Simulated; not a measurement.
# Formation energy and levels of the hydrogen on a lattice site H_P in BP (F-43m)

Charge states of H_P in BP (F-43m), set against the band edges. Model: a cell of 54 host atoms with 1 P taken out and 1 H put in.

Program: an electronic-structure code. Level of theory: place-levels on r2SCAN runs: charge-transition levels and formation energies with image-charge correction and potential alignment at the atomic sites; PAW set soft_1. Results are calculated unless marked as measured.

**1. Set-up**

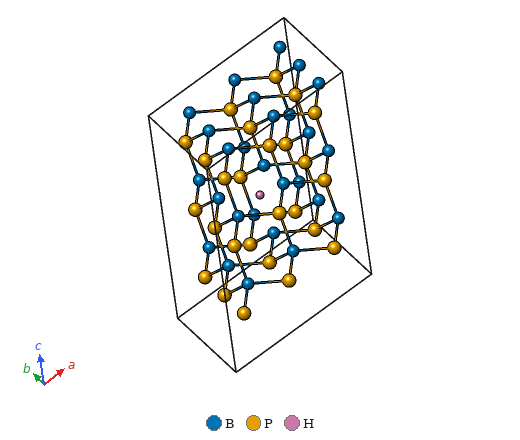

The cell as given, slightly off an axis (boron blue, phosphorus orange, hydrogen pink).

The cell holds 54 atoms: 27 B, 26 P and 1 H. Its edges and angles: a = 9.623 Å, b = 9.623 Å, c = 9.623 Å, α = 60.0°, β = 60.0°, γ = 60.0°. It derives from BP (space group F-43m). Nearest the centre at fractional (0.250, 0.583, 0.583): H10 at 0.00 Å, B35 at 1.96 Å, B29 at 1.96 Å, B17 at 1.96 Å, B33 at 1.96 Å, P28 at 3.21 Å, P14 at 3.21 Å, P6 at 3.21 Å.

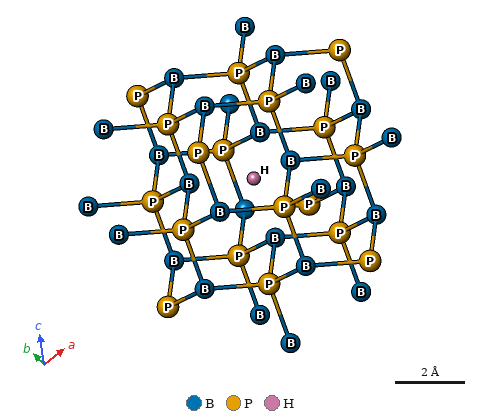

The atoms within 5 Å of the centre.

Coordinates:

```xyz
54
Lattice="0.0000 6.8046 6.8046 6.8046 0.0000 6.8046 6.8046 6.8046 0.0000" Properties=species:S:1:pos:R:3 pbc="T T T"
B     0.0000    0.0000    0.0000
P     3.4023    3.4023    3.4023
B     2.2682    2.2682    0.0000
P     5.6705    5.6705    3.4023
B     4.5364    4.5364    0.0000
P     7.9386    7.9386    3.4023
B     2.2682    0.0000    2.2682
P     5.6705    3.4023    5.6705
B     4.5364    2.2682    2.2682
H     7.9386    5.6705    5.6705
B     6.8046    4.5364    2.2682
P    10.2068    7.9386    5.6705
B     4.5364    0.0000    4.5364
P     7.9386    3.4023    7.9386
B     6.8046    2.2682    4.5364
P    10.2068    5.6705    7.9386
B     9.0727    4.5364    4.5364
P    12.4750    7.9386    7.9386
B     0.0000    2.2682    2.2682
P     3.4023    5.6705    5.6705
B     2.2682    4.5364    2.2682
P     5.6705    7.9386    5.6705
B     4.5364    6.8046    2.2682
P     7.9386   10.2068    5.6705
B     2.2682    2.2682    4.5364
P     5.6705    5.6705    7.9386
B     4.5364    4.5364    4.5364
P     7.9386    7.9386    7.9386
B     6.8046    6.8046    4.5364
P    10.2068   10.2068    7.9386
B     4.5364    2.2682    6.8046
P     7.9386    5.6705   10.2068
B     6.8046    4.5364    6.8046
P    10.2068    7.9386   10.2068
B     9.0727    6.8046    6.8046
P    12.4750   10.2068   10.2068
B     0.0000    4.5364    4.5364
P     3.4023    7.9386    7.9386
B     2.2682    6.8046    4.5364
P     5.6705   10.2068    7.9386
B     4.5364    9.0727    4.5364
P     7.9386   12.4750    7.9386
B     2.2682    4.5364    6.8046
P     5.6705    7.9386   10.2068
B     4.5364    6.8046    6.8046
P     7.9386   10.2068   10.2068
B     6.8046    9.0727    6.8046
P    10.2068   12.4750   10.2068
B     4.5364    4.5364    9.0727
P     7.9386    7.9386   12.4750
B     6.8046    6.8046    9.0727
P    10.2068   10.2068   12.4750
B     9.0727    9.0727    9.0727
P    12.4750   12.4750   12.4750
```

The host's dielectric constants go in as inputs: 9.31 for the electrons alone, 9.42 with the ions, computed on the host (DFPT, PBEsol, on the r2SCAN cell), and a cell off the functional's own equilibrium shifts the ionic part.

The cell's shortest repeat is 9.6 Å.

**2. The runs of each charge state**

A transition level is the Fermi level at which two charge states cost the same, so each charge needs its own total energy, at its own relaxed structure.

Random displacements of about 0.05 Å break the site symmetry at the start, so that the relaxation can reach a distorted minimum if there is one. Forces are taken on a 2×2×2 shifted mesh. The cell holds 1 electron more than the neutral one, with a uniform background that keeps it neutral on the whole. The electron count is odd, so at least one spin is unpaired; this run locks the moment at 1 μB.

The sampling was tested on the host first: at the k-points planned (1x1x1 shifted 0.25 0.25 0.25) its energy lies 0.152 eV an atom from the dense-mesh value, so the final energies take a denser sampling.

One of the inputs; charge, spin and start change from state to state.

Input file qm1_M1.relax/input.yaml:

```yaml
crystal:
  lattice:
    - [0.0, 2.26818541, 2.26818541]
    - [2.26818541, 0.0, 2.26818541]
    - [2.26818541, 2.26818541, 0.0]
  atoms:
    - { symbol: B, position: [0.0, 0.0, 0.0] }
    - { symbol: P, position: [0.75, 0.75, 0.75] }
  supercell: [3, 3, 3]
  defects: [{ substitution: { at: 9, symbol: H } }]
total_charge: -1
basis:
  ecutwfc: 500
  xc_grid: 2
hamiltonian:
  xc: r2scan
  pseudopotentials: { kind: paw, paw: { folder: soft_1 } }
kpoints:
  mp_grid: { grid: [2, 2, 2], shift: [0.5, 0.5, 0.5] }
magnetization:
  spin_polarized: true
  initial_magnetization: 1
  spin_locking: { lock_magnetization: hard }
scf:
  occupations: { method: fixed }
  max_iter: 80
output:
  forces: true
  charged_corrections: { epsilon: 9.31, static_epsilon: 9.42 }
relax:
  f_tol: 0.02
  max_steps: 80
  random_displacement: { amplitude: 0.05, seed: 3557 }
checkpoint:
  write: "../qm1_M1.relax.run"
  compress: false
  write_wavefunctions: true
  write_every: 100000
```

On the command line:

```console
> dft run input.yaml --threads 4 --pin off --max-ram 7536MiB --backend cpu --events-out ev --progress --plain --runs-dir out
```

The run of this state that the levels use, under r2SCAN:

Input file qm1_M1.point/input.yaml:

```yaml
crystal:
  checkpoint: "../qm1_M1.relax.run"
  host: checkpoint
total_charge: -1
basis:
  ecutwfc: 500
  xc_grid: 2
hamiltonian:
  xc: r2scan
  pseudopotentials: { kind: paw, paw: { folder: soft_1 } }
kpoints:
  mp_grid: { grid: [2, 2, 2], shift: [0.5, 0.5, 0.5] }
magnetization:
  spin_polarized: true
  initial_magnetization: 1
  spin_locking: { lock_magnetization: hard }
scf:
  occupations: { method: fixed }
  max_iter: 80
output:
  forces: true
  eigenvalues: true
  charged_corrections:
    epsilon: 9.31
    static_epsilon: 9.42
    defect_position: [0.25, 0.583333, 0.583333]
  eigenstates: { localisation: true }
  populations: true
  efg: {}
checkpoint:
  read: "../qm1_M1.relax.run"
  write: "../qm1_M1.point.run"
  compress: false
  write_wavefunctions: false
  write_every: 100000
```

Relaxations under r2SCAN at a 2×2×2 shifted mesh; times on 4 threads of Arm Neoverse V1, shared host:

```tsv
charge	moment (μB)	occupations	outcome	steps	largest displacement against the far atoms (Å)	time
−1	1	fixed	converged	11	0.83	9.4 min
0	0	fixed	converged	10	0.85	3.6 min
+1	1	fixed	converged	9	0.77	9.2 min
+2	0	fixed	converged	9	0.74	3.2 min
+3	1	fixed	converged	14	0.73	12 min
0	2	fixed	converged	8	0.78	11 min
+2	2	fixed	converged	10	0.76	12 min
```

Single points under r2SCAN at a 2×2×2 shifted mesh; times on 4 threads of Arm Neoverse V1, shared host:

```tsv
charge	moment (μB)	occupations	outcome	time
−1	1	fixed	converged	58 s
0	0	fixed	converged	29 s
+1	1	fixed	converged	58 s
+2	0	fixed	converged	25 s
+3	1	fixed	converged	57 s
0	2	fixed	converged	67 s
+2	2	fixed	converged	65 s
```

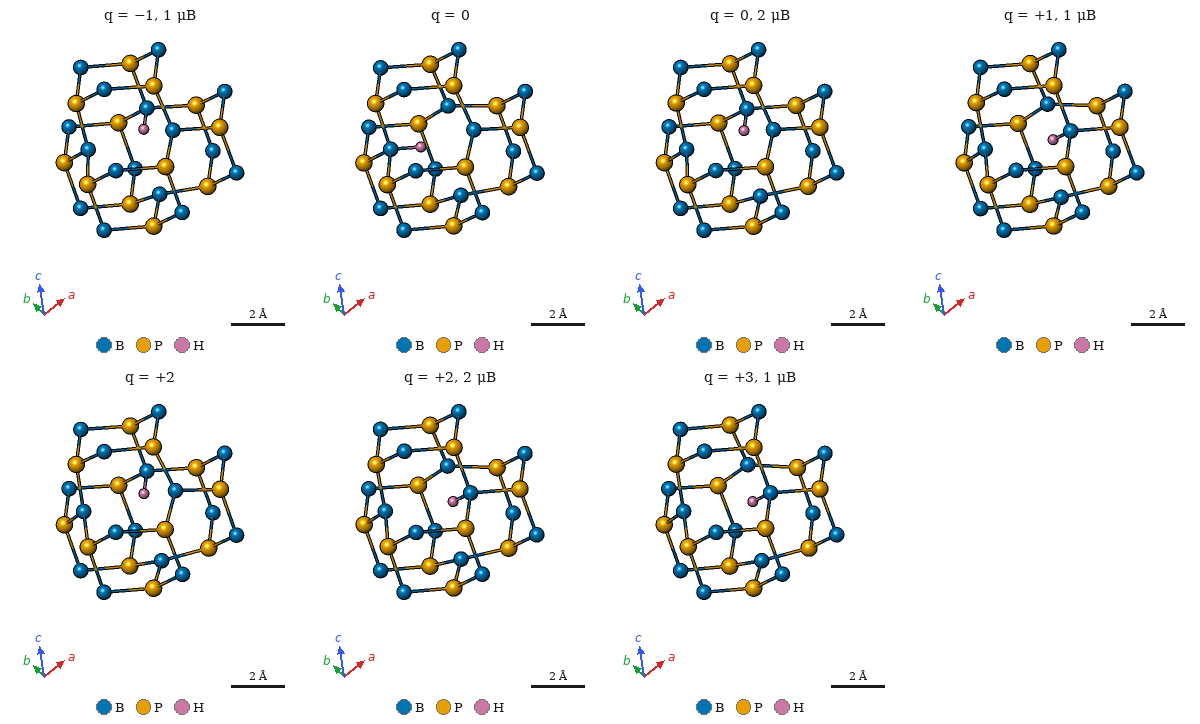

The structures near the centre after relaxation with r2SCAN, by charge.

Distances (Å) from H10 to the nearest atoms after relaxation with r2SCAN:

```tsv
charge	moment (μB)	1.	2.	3.	4.	5.	6.
−1	1	B 1.19	B 2.52	B 2.52	B 2.54	P 2.56	P 2.58
0	0	B 1.19	P 2.56	P 2.57	P 2.57	B 2.57	B 2.58
0	2	B 1.21	B 2.55	B 2.57	B 2.57	P 2.60	P 2.60
+1	1	B 1.22	P 2.60	B 2.61	B 2.61	P 2.61	P 2.61
+2	0	B 1.25	P 2.63	P 2.63	P 2.63	B 2.65	B 2.66
+2	2	B 1.22	B 2.60	B 2.60	P 2.61	B 2.61	P 2.62
+3	1	B 1.24	P 2.63	P 2.64	P 2.64	B 2.65	B 2.65
```

**3. Levels against the band edges, r2SCAN**

A charged cell interacts with its images and the background, and its potential has another zero than the host's. place-levels removes the first by a point-charge model, screened by the static dielectric constant since the ions have relaxed around the charge, and the second by comparing potentials at atoms far from the defect.

The host is a run of the defect-free crystal in the same cutoffs, grids and k-points, so that basis and sampling errors cancel in part in the differences. The host is run in a cell of 2 atoms on a matching mesh. Its band edges are searched through the zone by a band path, so the gap is smaller than, or equal to, that on the mesh. Chemical potentials are energies per atom of P (black phosphorus) and H (H2 molecule), run with the same functional and cutoff.

Input file levels.point.yaml:

```yaml
host:
  run: host.point.run
states: [qm1_M1.point.run, q0.point.run, qp1_M1.point.run, qp2.point.run, qp3_M1.point.run, q0_M2.point.run, qp2_M2.point.run]
geometry_from:
  qm1_M1.point.run: qm1_M1.relax.run
  q0.point.run: q0.relax.run
  qp1_M1.point.run: qp1_M1.relax.run
  qp2.point.run: qp2.relax.run
  qp3_M1.point.run: qp3_M1.relax.run
  q0_M2.point.run: q0_M2.relax.run
  qp2_M2.point.run: qp2_M2.relax.run
  host.point.run: host.relax.run
chemical_potentials:
  P:
    energy: -759.166194
    dataset: "<sha256 of the dataset>"
  H:
    energy: -15.945394
    dataset: "<sha256 of the dataset>"
epsilon: 9.31
static_epsilon: 9.42
vertical:
  - { from: qm1_M1.point.run, to: qm1_M1.point_neutral.run }
  - { from: qp1_M1.point.run, to: qp1_M1.point_neutral.run }
  - { from: qp2.point.run, to: qp2.point_neutral.run }
  - { from: qp3_M1.point.run, to: qp3_M1.point_neutral.run }
  - { from: qp2_M2.point.run, to: qp2_M2.point_neutral.run }
```

On the command line:

```console
> dft place-levels levels.point.yaml -- --threads 4 --pin off --max-ram 7536MiB
```

Numbers of over 12 decimals in the logs are rounded to 6 here.

What it wrote:

```text
[... repeated set-up lines and file paths are left out, and long positions are rounded to six places ...]
(+3/+2) 0.000 eV above the valence edge (-1.365 eV without the band-filling correction), 1.407 eV under the conduction edge; not on the lower envelope
(+2/+1) 0.274 eV beneath the valence edge (-0.443 eV without the band-filling correction), in the valence band; not on the lower envelope
(+1/0) 0.324 eV above the valence edge, 1.083 eV under the conduction edge
(0/-1) 1.137 eV above the valence edge, 0.270 eV under the conduction edge
(+3/+1) 0.137 eV beneath the valence edge (-0.904 eV without the band-filling correction), in the valence band: charges between them are lowest nowhere
formation energy of charge +3: +4.743 eV with the Fermi level at the valence edge
formation energy of charge +2: +4.743 eV with the Fermi level at the valence edge
formation energy of charge +1: +4.468 eV with the Fermi level at the valence edge
formation energy of charge 0: +4.793 eV with the Fermi level at the valence edge
formation energy of charge -1: +5.930 eV with the Fermi level at the valence edge
vertical -1 to 0: no energy, since no alignment is typed
  the change from vertical[0].from (qm1_M1.point.run) to vertical[0].to (qm1_M1.point_neutral.run): by its potential at epsilon 9.31 it stands at 0.275 0.609 0.633, with an rms radius of about 2.8 Å (1.7 1.7 1.4 Å across the planes of the cell's vectors); [...]
vertical +1 to 0: no energy, since no alignment is typed
  the change from vertical[1].from (qp1_M1.point.run) to vertical[1].to (qp1_M1.point_neutral.run): by its potential at epsilon 9.31 it stands at 0.271 0.656 0.604, with an rms radius of about 2.1 Å (1.4 0.8 1.4 Å across the planes of the cell's vectors); [...]
vertical +2 to 0: no energy, since no alignment is typed
  the change from vertical[2].from (qp2.point.run) to vertical[2].to (qp2.point_neutral.run): by its potential at epsilon 9.31 it stands at 0.276 0.610 0.610, with an rms radius of about 2.4 Å (1.4 1.4 1.4 Å across the planes of the cell's vectors); [...]
vertical +3 to 0: no energy, since no alignment is typed
  the change from vertical[3].from (qp3_M1.point.run) to vertical[3].to (qp3_M1.point_neutral.run): by its potential at epsilon 9.31 it stands at 0.274 0.649 0.606, with an rms radius of about 3.0 Å (1.9 1.5 1.9 Å across the planes of the cell's vectors); [...]
vertical +2 to 0: no energy, since no alignment is typed
  the change from vertical[4].from (qp2_M2.point.run) to vertical[4].to (qp2_M2.point_neutral.run): by its potential at epsilon 9.31 it stands at 0.265 0.646 0.599, with an rms radius of about 3.5 Å (2.1 1.9 2.1 Å across the planes of the cell's vectors); [...]
  edges by r2scan, gap 1.407 eV; the host is sampled to repeats of 19.25 Å
  the defect's cells are sampled to repeats of 19.25 Å, like sampling
  charge +3: -24028.7823 eV with its correction of +0.435 eV, at epsilon 9.42, aligned at sites: -0.6275 eV, mean over 19 atomic sites at or beyond 4.81 Å from the defect at [0.2500, 0.5833, 0.5833], with -0.000000 for the charge's moments and without [...]
  charge +2: -24020.9174 eV with its correction of +0.027 eV, at epsilon 9.42, aligned at sites: -0.5016 eV, mean over 19 atomic sites at or beyond 4.81 Å from the defect at [0.2500, 0.5833, 0.5833], with +0.000000 for the charge's moments and without [...]
  charge +1: -24012.1307 eV with its correction of -0.189 eV, at epsilon 9.42, aligned at sites: -0.4461 eV, mean over 19 atomic sites at or beyond 4.81 Å from the defect at [0.2500, 0.5833, 0.5833], with -0.000000 for the charge's moments and without [...]
  charge 0: +0.000 eV for its dipole among its images, +0.122 omitted
  charge -1: -23992.2106 eV with its correction of +0.582 eV, at epsilon 9.42, aligned at sites: -0.3240 eV, mean over 19 atomic sites at or beyond 4.81 Å from the defect at [0.2500, 0.5833, 0.5833], with +0.000000 for the charge's moments and without [...]
  charge +2: states[6] (qp2_M2.point.run) stands 0.594 eV higher, with a moment of 2.00 μB against 0.00
  charge 0: states[5] (q0_M2.point.run) stands 0.202 eV higher, with a moment of 2.00 μB against 0.00
  of states[4] (qp3_M1.point.run): it parts from the run at its places by a charge that spreads by about 1.9 Å along one vector (1.4 Å or more is wide), by its potential at epsilon 9.31, taken for that of held ions (one typed too small widens it), where the [...]
  of states[3] (qp2.point.run): it parts from the run at its places by a charge that spreads by about 1.4 Å along one vector (1.4 Å or more is wide), by its potential at epsilon 9.31, taken for that of held ions (one typed too small widens it), where the cell [...]
  of states[2] (qp1_M1.point.run): its alignment with the host at atomic sites is doubtful: the mean over the far sites moves by -0.1829 eV from their farther parts to their nearer, more than 0.05 eV. [...]
  of states[1] (q0.point.run): its alignment with the host at atomic sites is doubtful: the mean over the far sites moves by -0.0686 eV from their farther parts to their nearer, more than 0.05 eV. [...]
  of states[0] (qm1_M1.point.run): it parts from the run at its places by a charge that spreads by about 1.7 Å along one vector (1.4 Å or more is wide), by its potential at epsilon 9.31, taken for that of held ions (one typed too small widens it), where the [...]
  of states[6] (qp2_M2.point.run): it parts from the run at its places by a charge that spreads by about 2.1 Å along one vector (1.4 Å or more is wide), by its potential at epsilon 9.31, taken for that of held ions (one typed too small widens it), where the [...]
  of states[5] (q0_M2.point.run): its moments are held at its close (magnetization.spin_locking), by a field of 0.193 eV a Bohr magneton, and its energy and levels are of the state that this holds: a run that lets them go can end lower; band_overlap_at_count; [...]
  of vertical[0].from (qm1_M1.point.run): stability_check_not_made; [...]
  of vertical[1].from (qp1_M1.point.run): stability_check_not_made
  of vertical[2].from (qp2.point.run): it parts from the run at its places by a charge that spreads by about 1.4 Å along one vector (1.4 Å or more is wide), by its potential at epsilon 9.31, taken for that of held ions (one typed too small widens it), where [...]
  of vertical[3].from (qp3_M1.point.run): band_overlap_at_count; stability_check_not_made; of the run under geometry_from: band_overlap_at_count; [...]
  of vertical[4].from (qp2_M2.point.run): its moments are held at its close (magnetization.spin_locking), by a field of 0.380 eV a Bohr magneton, and its energy and levels are of the state that this holds: a run that lets them go can end lower; [...]
```

The job ended after 0.74 s (4 threads of Arm Neoverse V1, shared host).

Under r2SCAN the gap is 1.41 eV, (+3/+2) 0.00 (with band filling), (+2/+1) -0.27 (outside the gap) (with band filling), (+1/0) 0.32, (0/−1) 1.14 eV.

(Continued in part 2 of 2.)

[Logs are printed without paths, hosts, clocks, repeated set-up lines and the standing remarks that a program may print on its own settings, such as how far it seeks lower states.]

[Hosts, paths, dates, database ids (printed as entryN), source tags and the programs' standing remarks are cut or masked in the printed files.]

[Where a table of states has a column of steps, it counts the stored structures, which are thinned; the runs took as many ionic steps or more.]

[A defect's name tells the site on which it was built; relaxed atoms can leave that site.]

[For some hosts the program warned that the k-mesh of the response run may be too coarse for force constants and the static dielectric constant; such warnings are not shown here.]
